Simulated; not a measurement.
# EuCl2: which magnetic order is lowest

Does EuCl2 prefer parallel or opposed moments?

Method: LDA with U = 6 eV on Eu f; plane-wave spin-polarised DFT, collinear, default PAW files, self-consistent single point.

### 1. The starting structure

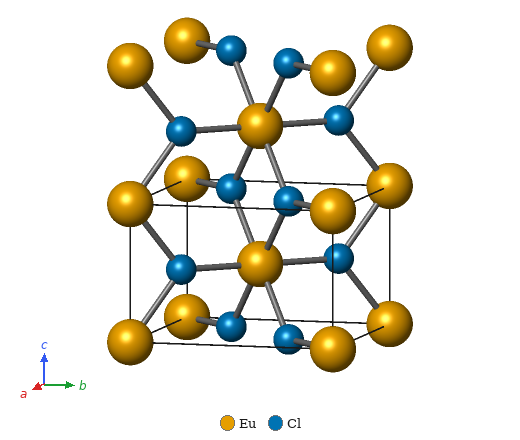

Start, viewed slightly off an axis; europium orange, chlorine blue. 1×1×2 cells are drawn. Some periodic images of atoms are drawn too.

### 2. Order 1, typed as ferro ++

The density is converged from the given moments; the state reached depends on that start.

All moments start parallel, the simplest order.

File input.yaml:

```yaml
crystal:
  lattice:
    - [6.67126267, 0.0, 0.0]
    - [0.0, 6.67126267, 0.0]
    - [0.0, 0.0, 4.41279314]
  atoms:
    - { symbol: Eu, position: [0.0, 0.0, 0.0], spin: 7.0 }
    - { symbol: Eu, position: [0.5, 0.5, 0.5], spin: 7.0 }
    - { symbol: Cl, position: [0.30352639, 0.30352639, 0.0] }
    - { symbol: Cl, position: [0.69647361, 0.69647361, 0.0] }
    - { symbol: Cl, position: [0.80352639, 0.19647361, 0.5] }
    - { symbol: Cl, position: [0.19647361, 0.80352639, 0.5] }
magnetization:
  spin_polarized: true
kpoints:
  mp_grid: { grid: [6, 6, 8] }
hamiltonian:
  xc: lda
  hubbard:
    sites: [{ species: Eu, l: f, u_eff: 6.0 }]
    projectors: ortho-atomic
scf:
  occupations: { method: fermi_dirac, width: 0.02 }
  lower_state_search: "off"
checkpoint:
  write: ground.run
  compress: false
  write_wavefunctions: false
  write_every: 100000
```

Launch:

```
$ dft run input.yaml --threads 4 --pin off --max-ram 8192MiB --backend cpu --events-out ev --progress --plain --runs-dir out
```

Numbers of over 12 decimals in the logs are rounded to 6 here.

Log:

```text
Engine: dft, aarch64-unknown-linux-gnu
Pseudopotentials: kind: paw
Pseudopotential: Eu, paw, valence charge 17, recommended cutoff 420 eV (normal), Eu.paw
Pseudopotential: Cl, paw, valence charge 7, recommended cutoff 420 eV (normal), Cl.paw
Functional definition: SPW92
  exchange = slater_x
  correlation = pw_c
Crystal: 6 atoms, lattice volume = 196.395 Å³
Basis set: ecut = 420 eV, 3831 PW (Γ)
Bands: 46, of which v1, the nominal top of the filled ones, is band 31 counted from 1 (30 counted from 0)
Symmetry: 16 space group operations
Space group: P42/mnm (ITA 136), of the structure as read, at distance tolerance 5.8e-5 Å
Magnetic group: BNS 136.495 (UNI 1155), of the structure as read, at distance tolerance 5.8e-5 Å
k-points: 50 of 288
Non-local potential: Eu, projectors of the file, l = 0: 3, l = 1: 2, l = 2: 2, l = 3: 3
Non-local potential: Cl, projectors of the file, l = 0: 2, l = 1: 2, l = 2: 2
PAW form: soft (Blöchl's): semilocal exchange-correlation on the pseudo side does not see the compensation charge
PAW frozen core: Eu, regenerated for the run's functional, and the local potential with it (the file was generated under x = pbe(κ = 0.804, μ = 0.219515), c = pbe(β = 0.066725))
PAW frozen core: Cl, regenerated for the run's functional, and the local potential with it (the file was generated under x = pbe(κ = 0.804, μ = 0.219515), c = pbe(β = 0.066725))
PAW one-centre angular grid: Eu, 590 points (default); XC on 64 Gauss nodes
PAW one-centre angular grid: Cl, 110 points (default); XC on 64 Gauss nodes
Initial density: superposition of atomic densities (chi_scale 0.1, normalization cell)
Starting moments: Σ|m| = 14 μB on 2 of 6 sites
Initial wavefunctions: pseudopotential atomic-orbital guess
Functional: x = slater, c = lda
SCF iter   1: F=—  HF=-21318.713250 eV  |F-HF|=—  |Δ(HF+E_count)|=         —  Δρ=2.13e-1 (↑2.13e-1 ↓1.56e-1)  dr2=7.11e0  dr2_m=6.10e1  M=14.000 μB ∫|m|=14.459 μB  β_m=1.00  ethr=3.10e-3  ⟨swp⟩=7.3  Hψ=17822  notcnv=0
preconditioner: auto → Resta (q_TF=auto, 2.251 Å⁻¹)  ε∞=3.5  [insulator: Δε(μ)=4.522 eV  Ē_g=12.790 eV  σ=0.020 eV  W_gap=1.00  n_scr=38 (ndim 8)  ℏωp=20.2 eV  f_vac=0.061  D(μ)=0.00/eV (n_scr^D=0)  ε∞_Penn≈3.5]
spin=Collinear: Resta preconditioning applied to the charge; magnetization (m = ρ↑ − ρ↓) channel mixes plain (no charge-response kernel on spin).
SCF iter   2: F=—  HF=-21304.858286 eV  |F-HF|=—  |Δ(HF+E_count)|=    1.39e1  Δρ=3.78e-2 (↑3.78e-2 ↓1.43e-2)  dr2=1.81e0  dr2_m=1.08e0  M=14.000 μB ∫|m|=14.287 μB  β_m=1.00  ethr=3.10e-3  ⟨swp⟩=4.6  Hψ=12351  notcnv=0  defer=470
SCF iter   3: F=—  HF=-21309.210971 eV  |F-HF|=—  |Δ(HF+E_count)|=    4.35e0  Δρ=7.45e-3 (↑7.45e-3 ↓3.74e-3)  dr2=2.62e-1  dr2_m=1.60e-2  M=14.000 μB ∫|m|=14.230 μB  β_m=1.00  ethr=2.92e-3  ⟨swp⟩=5.2  Hψ=12476  notcnv=0  defer=454
SCF iter   4: F=—  HF=-21314.842556 eV  |F-HF|=—  |Δ(HF+E_count)|=    5.63e0  Δρ=3.50e-3 (↑3.50e-3 ↓2.90e-3)  dr2=3.36e-2  dr2_m=1.22e-2  M=14.000 μB ∫|m|=14.214 μB  β_m=0.30  ethr=4.23e-4  ⟨swp⟩=4.9  Hψ=10779  notcnv=0  defer=453
SCF iter   5: F=—  HF=-21318.813858 eV  |F-HF|=—  |Δ(HF+E_count)|=    3.97e0  Δρ=3.87e-3 (↑2.40e-3 ↓3.87e-3)  dr2=5.56e-3  dr2_m=1.69e-2  M=14.000 μB ∫|m|=14.196 μB  β_m=0.30  ethr=5.42e-5  ⟨swp⟩=4.8  Hψ=11800  notcnv=0  defer=450
Mixer restart at iter 5: flushing history
spin-set hold released at iteration 5 (site moments contracting): the magnetisation degrees of freedom join the quasi-Newton model from the next iteration; the mixer history was flushed
SCF iter   6: F=—  HF=-21320.015270 eV  |F-HF|=—  |Δ(HF+E_count)|=    1.20e0  Δρ=3.70e-3 (↑2.67e-3 ↓3.70e-3)  dr2=2.63e-3  dr2_m=1.78e-2  M=14.000 μB ∫|m|=14.187 μB  β_m=0.63  ethr=8.97e-6  ⟨swp⟩=3.6  Hψ=9314  notcnv=0  defer=453
SCF iter   7: F=—  HF=-21321.062282 eV  |F-HF|=—  |Δ(HF+E_count)|=    1.05e0  Δρ=1.27e-3 (↑1.27e-3 ↓1.02e-3)  dr2=2.02e-4  dr2_m=2.33e-3  M=14.000 μB ∫|m|=14.174 μB  β_m=0.79  ethr=4.24e-6  ⟨swp⟩=5.0  Hψ=13284  notcnv=0  defer=448
SCF iter   8: F=—  HF=-21321.064632 eV  |F-HF|=—  |Δ(HF+E_count)|=   2.35e-3  Δρ=3.12e-4 (↑3.12e-4 ↓2.28e-4)  dr2=3.76e-5  dr2_m=1.27e-4  M=14.000 μB ∫|m|=14.175 μB  β_m=0.89  ethr=3.26e-7  ⟨swp⟩=2.8  Hψ=7902  notcnv=0  defer=442
SCF iter   9: F=—  HF=-21321.064691 eV  |F-HF|=—  |Δ(HF+E_count)|=   5.96e-5  Δρ=6.68e-5 (↑6.68e-5 ↓2.27e-5)  dr2=1.39e-5  dr2_m=1.12e-6  M=14.000 μB ∫|m|=14.175 μB  β_m=0.75  ethr=6.06e-8  ⟨swp⟩=2.2  Hψ=7832  notcnv=0  defer=434
SCF iter  10: F=—  HF=-21321.064687 eV  |F-HF|=—  |Δ(HF+E_count)|=   4.79e-6  Δρ=1.40e-5 (↑1.40e-5 ↓1.04e-5)  dr2=1.98e-6  dr2_m=9.88e-8  M=14.000 μB ∫|m|=14.175 μB  β_m=0.87  ethr=2.24e-8  ⟨swp⟩=2.1  Hψ=7110  notcnv=0  defer=433
SCF iter  11: F=—  HF=-21321.064688 eV  |F-HF|=—  |Δ(HF+E_count)|=   8.99e-7  Δρ=5.00e-6 (↑5.00e-6 ↓3.13e-6)  dr2=2.30e-7  dr2_m=5.29e-9  M=14.000 μB ∫|m|=14.175 μB  β_m=0.90  ethr=3.19e-9  ⟨swp⟩=2.4  Hψ=6615  notcnv=0  defer=432
SCF iter  12: F=-21321.064688 eV  HF=-21321.064688 eV  |F-HF|=3.86e-9  |Δ(HF+E_count)|=   5.16e-8  Δρ=1.23e-6 (↑9.08e-7 ↓1.23e-6)  dr2=1.52e-8  dr2_m=3.18e-10  M=14.000 μB ∫|m|=14.175 μB  ethr=1.61e-10  ⟨swp⟩=17.6  Hψ=23590  notcnv=0
SCF 1 converged in 12 iterations: F = -21321.064688 eV  dr2 = 1.52e-8
  greatest PAW one-centre occupation: 1.000 electrons in one spin orbital (limit 2), on the Eu atom at site 1 (counted from 0), in its partial waves of l = 0
SCF converged after 12 iterations
Magnetization: 14.0000 μB (38.0000 up, 24.0000 down)
Absolute magnetization: 14.1754 μB (∫|ρ↑−ρ↓|, with the PAW one-centre terms)
Spin contamination: 0.0118 ħ² per cell (⟨S²⟩ above its minimum at these occupations)
Per-site moments (μB) at R_I (Å): [(6.864878, 1.181254), (6.864878, 1.181254), (-0.017797, 1.181254), (-0.017797, 1.181254), (-0.017797, 1.181254), (-0.017797, 1.181254)]
Free energy (F): -21321.064688 eV
Harris-Foulkes:  -21321.064688 eV  (|F-HF|=3.86e-9)
Internal energy: -21321.064688 eV  (E = F + TS)
E sigma→0 (E₀):  -21321.064688 eV
Fermi energy:    5.289011 eV
--- Per-component energies (eV) ---
  E_band       = -305.427142
  E_kinetic    = 1339.089777
  E_local      = -6282.318011  (includes V_loc(G=0)·N_el)
  E_nonlocal   = 1104.234645
  E_hartree    = 2461.806703
  E_xc         = -770.217483
  E_vxc        = -884.674792  (∫ρ·V_xc dr)
  E_hubbard    = 0.221077  (on-site DFT+U / exact-exchange correction)
  E_vhub       = -41.496864  (the Hubbard potential's part of the band-sum identity)
  E_paw        = -14891.234185  (= ΣΔE_a)
  E_vpaw       = -463.874782  (= ΣTr[D̂ρ^β])
  E_aug_tail   = 0.000395  (compensation charges beyond the density's cutoff)
  E_ewald      = -4285.679350
  E_core_change = 3.031744  (= ΣΔE_core)
  E_smearing   = -0.000000  (= −TS)
  E_closure    = -0.000000  (closes the sum)
  Σ components = -21321.064688   (vs F -21321.064688, Δ=0.00e0)
Occupation matrices written to <dir>
```

The job ended after 25 s (4 threads of Arm Neoverse V1, shared host; peak memory 1.1 GiB).

Reading the cycles: dr2 is the Hartree energy of the density residual (eV), the measure of convergence; HF is the Harris–Foulkes estimate of the energy, which meets the free energy F at convergence.

Site moment by atom:

| atom | site moment (μB) |
| --- | --- |
| Eu1 | 6.86 |
| Eu2 | 6.86 |
| Cl3 | -0.02 |
| Cl4 | -0.02 |
| Cl5 | -0.02 |
| Cl6 | -0.02 |

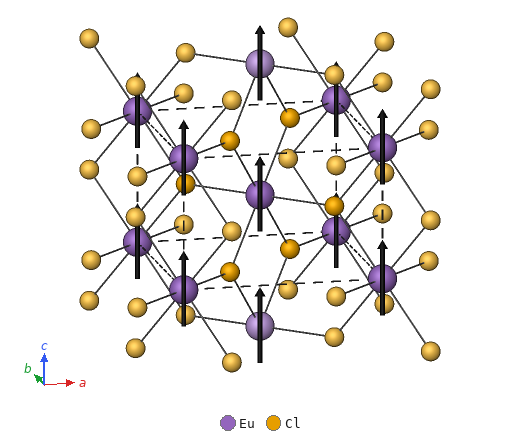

Site moment as arrows, the longest 6.86 μB. Up and down stand for the sign. Arrows give size and sign along the axis of quantisation, drawn up and down the page. Some periodic images of atoms are drawn too.

The run ends ferromagnetic, with moments up to 6.86 μB.

### 3. Order 2, typed as antiferro q=(0,0,1/2) +−+−

Wavevectors q are in fractions of the reciprocal vectors of the first cell as typed.

Opposed moments come next; the k mesh has the same density, so that energies compare.

The cell is doubled to 12 atoms to hold this order.

input.yaml, the sections that differ from step 2:

```yaml
crystal:
  lattice:
    - [6.67126267, 0.0, 0.0]
    - [0.0, 6.67126267, 0.0]
    - [0.0, 0.0, 8.82558628]
  atoms:
    - { symbol: Eu, position: [0.0, 0.0, 0.0], spin: 7.0 }
    - { symbol: Eu, position: [0.0, 0.0, 0.5], spin: -7.0 }
    - { symbol: Eu, position: [0.5, 0.5, 0.25], spin: 7.0 }
    - { symbol: Eu, position: [0.5, 0.5, 0.75], spin: -7.0 }
    - { symbol: Cl, position: [0.30352639, 0.30352639, 0.0] }
    - { symbol: Cl, position: [0.30352639, 0.30352639, 0.5] }
    - { symbol: Cl, position: [0.69647361, 0.69647361, 0.0] }
    - { symbol: Cl, position: [0.69647361, 0.69647361, 0.5] }
    - { symbol: Cl, position: [0.80352639, 0.19647361, 0.25] }
    - { symbol: Cl, position: [0.80352639, 0.19647361, 0.75] }
    - { symbol: Cl, position: [0.19647361, 0.80352639, 0.25] }
    - { symbol: Cl, position: [0.19647361, 0.80352639, 0.75] }
kpoints:
  mp_grid: { grid: [6, 6, 4] }
# magnetization, hamiltonian, scf, checkpoint: as in step 2
```

Log:

```text
[...]
Crystal: 12 atoms, lattice volume = 392.789 Å³
Basis set: ecut = 420 eV, 7645 PW (Γ)
Bands: 92, of which v1, the nominal top of the filled ones, is band 62 counted from 1 (61 counted from 0)
Symmetry: 8 space group operations
[...]
k-points: 30 of 144 (time reversal used)
[...]
Starting moments: Σ|m| = 28 μB on 4 of 12 sites
Starting magnetic order: antiferromagnet; a translation exchanges its spin sublattices: spin-degenerate at every k-point
[...]
SCF iter   1: F=—  HF=-42637.588483 eV  |F-HF|=—  |Δ(HF+E_count)|=         —  Δρ=1.87e-1 (↑1.87e-1 ↓1.87e-1)  dr2=1.42e1  dr2_m=1.22e2  M=0.000 μB ∫|m|=28.822 μB  β_m=1.00  ethr=3.10e-3  ⟨swp⟩=6.5  Hψ=10294  notcnv=0  defer=48
[...]
SCF iter  13: F=-42642.127644 eV  HF=-42642.127644 eV  |F-HF|=3.64e-11  |Δ(HF+E_count)|=   8.88e-9  Δρ=2.14e-7 (↑2.14e-7 ↓2.14e-7)  dr2=8.47e-10  dr2_m=2.39e-11  M=0.000 μB ∫|m|=28.279 μB  ethr=1.99e-11  ⟨swp⟩=1.0  Hψ=6051  notcnv=0
SCF 1 converged in 13 iterations: F = -42642.127644 eV  dr2 = 8.47e-10
[...]
SCF converged after 13 iterations
an eigenvalue changed by more than its tolerance at an iteration that met the thresholds in force, so the SCF went on 1 time: the last check found none over its tolerance
Magnetization: 0.0000 μB (62.0000 up, 62.0000 down)
Absolute magnetization: 28.2790 μB (∫|ρ↑−ρ↓|, with the PAW one-centre terms)
[...]
Per-site moments (μB) at R_I (Å): [(6.864898, 1.181254), (-6.864898, 1.181254), (6.864898, 1.181254), (-6.864898, 1.181254), (-0.00552997, 1.181254), (0.00552997, 1.181254), (-0.00552997, 1.181254), (0.00552997, 1.181254), (-0.00552997, 1.181254), (0.00552997, 1.181254), (-0.00552997, 1.181254), (0.00552997, 1.181254)]
Free energy (F): -42642.127644 eV
[...]
Internal energy: -42642.127644 eV  (E = F + TS)
E sigma→0 (E₀):  -42642.127644 eV
Fermi energy:    5.287427 eV
[...]
Occupation matrices written to <dir>
```

Wall time 53 s (4 threads); peak memory 2.1 GiB; 3.5 min of CPU time.

Site moment by atom:

| atom | site moment (μB) |
| --- | --- |
| Eu1 | 6.86 |
| Eu2 | -6.86 |
| Eu3 | 6.86 |
| Eu4 | -6.86 |
| Cl5 | -0.01 |
| Cl6 | 0.01 |
| Cl7 | -0.01 |
| Cl8 | 0.01 |
| Cl9 | -0.01 |
| Cl10 | 0.01 |
| Cl11 | -0.01 |
| Cl12 | 0.01 |

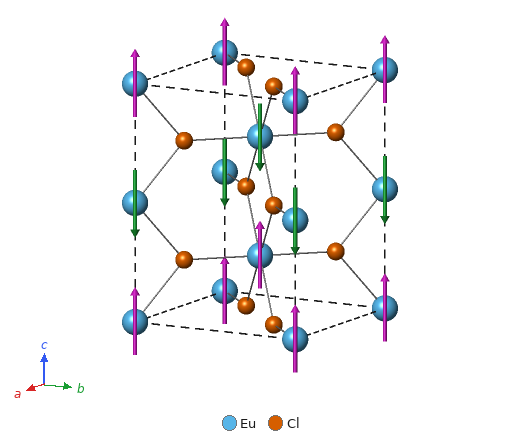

Site moment as arrows, the longest 6.86 μB. Up and down stand for the sign. Arrows give size and sign along the axis of quantisation, drawn up and down the page. The two directions have two colours. Some periodic images of atoms are drawn too.

The run ends antiferromagnetic, with moments up to 6.86 μB, 0.144 meV an atom above the first run in free energy.

### 4. Run 3 (antiferro +−)

The density is converged from the given moments; the state reached depends on that start.

input.yaml, the sections that differ from step 3:

```yaml
crystal:
  lattice:
    - [6.67126267, 0.0, 0.0]
    - [0.0, 6.67126267, 0.0]
    - [0.0, 0.0, 4.41279314]
  atoms:
    - { symbol: Eu, position: [0.0, 0.0, 0.0], spin: 7.0 }
    - { symbol: Eu, position: [0.5, 0.5, 0.5], spin: -7.0 }
    - { symbol: Cl, position: [0.30352639, 0.30352639, 0.0] }
    - { symbol: Cl, position: [0.69647361, 0.69647361, 0.0] }
    - { symbol: Cl, position: [0.80352639, 0.19647361, 0.5] }
    - { symbol: Cl, position: [0.19647361, 0.80352639, 0.5] }
kpoints:
  mp_grid: { grid: [6, 6, 8] }
# magnetization, hamiltonian, scf, checkpoint: as in step 3
```

Log:

```text
[...]
Crystal: 6 atoms, lattice volume = 196.395 Å³
Basis set: ecut = 420 eV, 3831 PW (Γ)
Bands: 46, of which v1, the nominal top of the filled ones, is band 31 counted from 1 (30 counted from 0)
[... 1 set-up line as in the run before ...]
[...]
k-points: 65 of 288
[...]
Starting moments: Σ|m| = 14 μB on 2 of 6 sites
[...]
Absolute magnetization: 14.1488 μB (∫|ρ↑−ρ↓|, with the PAW one-centre terms)
[...]
Per-site moments (μB) at R_I (Å): [(6.865226, 1.181254), (-6.865229, 1.181254), (0.00615414, 1.181254), (0.00615414, 1.181254), (-0.00615364, 1.181254), (-0.00615364, 1.181254)]
Free energy (F): -21321.063319 eV
[...]
Internal energy: -21321.063319 eV  (E = F + TS)
E sigma→0 (E₀):  -21321.063319 eV
Fermi energy:    5.272087 eV
[...]
Occupation matrices written to <dir>
[key lines of the parts left out:]
SCF converged after 14 iterations
Magnetization: 0.0000 μB (31.0000 up, 31.0000 down)
```

Elapsed: 39 s, on 4 threads; peak memory 1.3 GiB.

Site moment by atom:

| atom | site moment (μB) |
| --- | --- |
| Eu1 | 6.87 |
| Eu2 | -6.87 |
| Cl3 | 0.01 |
| Cl4 | 0.01 |
| Cl5 | -0.01 |
| Cl6 | -0.01 |

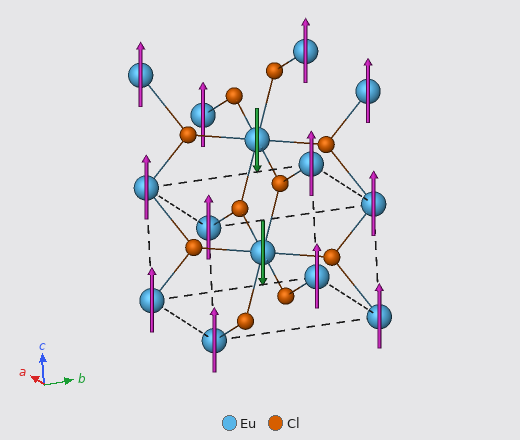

Site moment as arrows, the longest 6.87 μB. Up and down stand for the sign. Arrows give size and sign along the axis of quantisation, drawn up and down the page. The two directions have two colours. 1×1×2 cells are drawn. Some periodic images of atoms are drawn too.

The run ends antiferromagnetic, with moments up to 6.87 μB, 0.228 meV an atom above the first run in free energy.

### 5. Order 4, typed as antiferro q=(0,1/2,0) +−+−

This order needs a doubled cell of 12 atoms.

input.yaml, the sections that differ from step 4:

```yaml
crystal:
  lattice:
    - [6.67126267, 0.0, 0.0]
    - [0.0, 13.34252534, 0.0]
    - [0.0, 0.0, 4.41279314]
  atoms:
    - { symbol: Eu, position: [0.0, 0.0, 0.0], spin: 7.0 }
    - { symbol: Eu, position: [0.0, 0.5, 0.0], spin: -7.0 }
    - { symbol: Eu, position: [0.5, 0.25, 0.5], spin: 7.0 }
    - { symbol: Eu, position: [0.5, 0.75, 0.5], spin: -7.0 }
    - { symbol: Cl, position: [0.30352639, 0.151763195, 0.0] }
    - { symbol: Cl, position: [0.30352639, 0.651763195, 0.0] }
    - { symbol: Cl, position: [0.69647361, 0.348236805, 0.0] }
    - { symbol: Cl, position: [0.69647361, 0.848236805, 0.0] }
    - { symbol: Cl, position: [0.80352639, 0.098236805, 0.5] }
    - { symbol: Cl, position: [0.80352639, 0.598236805, 0.5] }
    - { symbol: Cl, position: [0.19647361, 0.401763195, 0.5] }
    - { symbol: Cl, position: [0.19647361, 0.901763195, 0.5] }
kpoints:
  mp_grid: { grid: [6, 3, 8] }
# magnetization, hamiltonian, scf, checkpoint: as in step 4
```

Log:

```text
[...]
Crystal: 12 atoms, lattice volume = 392.789 Å³
Basis set: ecut = 420 eV, 7677 PW (Γ)
Bands: 92, of which v1, the nominal top of the filled ones, is band 62 counted from 1 (61 counted from 0)
Symmetry: 4 space group operations
[...]
k-points: 40 of 144 (time reversal used)
[...]
Starting moments: Σ|m| = 28 μB on 4 of 12 sites
[...]
Free energy (F): -42642.127951 eV
[...]
Internal energy: -42642.127951 eV  (E = F + TS)
E sigma→0 (E₀):  -42642.127951 eV
Fermi energy:    5.297051 eV
[...]
Occupation matrices written to <dir>
[key lines of the parts left out:]
SCF converged after 13 iterations
Magnetization: 0.0000 μB (62.0000 up, 62.0000 down)
```

Run time: 74 s. Hardware: 4 threads; peak memory 2.5 GiB.

The run ends antiferromagnetic, with moments up to 6.87 μB, 0.119 meV an atom above the first run in free energy.

### 6. The states side by side

Lowest of the starts tried; no proof of the ground state. Ranking, by row:

| typed order | final state | order kept | energy over the lowest (meV an atom) | energy (meV a magnetic atom) | largest moment (μB) | net moment (μB a cell) | atoms |
| --- | --- | --- | --- | --- | --- | --- | --- |
| ferro ++ | ferromagnetic | yes | 0 | 0 | 6.865 | 14 | 6 |
| antiferro q=(0,1/2,0) +-+- | antiferromagnetic | yes | 0.119 | 0.356 | 6.865 | 0 | 12 |
| antiferro q=(0,0,1/2) +-+- | antiferromagnetic | yes | 0.144 | 0.433 | 6.865 | 0 | 12 |
| antiferro +- | antiferromagnetic | yes | 0.228 | 0.684 | 6.865 | 0 | 6 |

### 7. Check by the couplings

Couplings from a run on the lowest state (constrained moments), the nearest shells, then any above a tenth of the largest J:

| pair | distance (Å) | mean J (meV) | range within the shell (meV) |
| --- | --- | --- | --- |
| Eu–Eu | 4.41 | 0.0415 | 0 |
| Eu–Eu | 5.21 | 0.0529 | 0 |
| Eu–Eu | 6.67 | -6.0e-5 | 0 |
| Eu–Eu | 8.00 | 3.2e-4 | 0 |
| Eu–Eu | 8.13 | 6.2e-4 | 0 |
| Eu–Eu | 8.83 | 8.4e-4 | 0 |
| Eu–Eu | 9.43 | 0.00146 | 0 |
| Eu–Eu | 10.42 | 2.4e-4 | 0 |

With E = −Σ J e·e over ordered pairs, summed pair by pair out to 11.06 Å, the orders cost (meV a magnetic atom):

| typed order | self-consistent | from the couplings |
| --- | --- | --- |
| ferro ++ | 0.0 | 0.0 |
| antiferro q=(0,1/2,0) +-+- | 0.4 | 0.4 |
| antiferro q=(0,0,1/2) +-+- | 0.4 | 0.6 |
| antiferro +- | 0.7 | 0.9 |

### 8. Outcome

```
lowest state found                : ferromagnetic (typed ferro ++)
largest site moment in that state : 6.86 μB
net moment a cell in that state   : 14 μB
next state                        : antiferromagnetic, 0.356 meV a magnetic atom higher
```

In words: Of the runs that finished, the ferromagnetic state from the start «ferro ++» lies lowest, with moments up to 6.86 μB, 0.36 meV a magnetic atom below the next, an antiferromagnetic state. The two lowest states lie so close that the mesh, the functional or spin–orbit coupling could swap them. The moments on Eu change by no more than 1 % between the orders, so they keep their size. The couplings rank the orders as the self-consistent runs do; the largest miss is 0.172 meV, on an order at 0.684 meV.

**Limits.** Only 4 distinct collinear end states were compared; further patterns, canted and longer-period orders are not in the ranking. The cell is a computed entry of a database, at its computed volume; whether it is the phase that this substance takes at low temperature was not checked, so the results belong to this structure alone. The program's own search for lower states was off in the run that this rests on. The 4f shell is half filled, so it carries no orbital moment to first order.

[Logs and program files are shortened in this print: banners, set-up blocks, solver, clock and traceback lines can be left out without a mark of their own.]

[Logs are printed without paths, hosts, clocks, repeated set-up lines and the standing remarks that a program may print on its own settings, such as how far it seeks lower states.]

[Hosts, paths, dates, database ids (printed as entryN), source tags and the programs' standing remarks are cut or masked in the printed files.]

[Where a cell is said to come from a database of computed structures, the database is the Materials Project.]
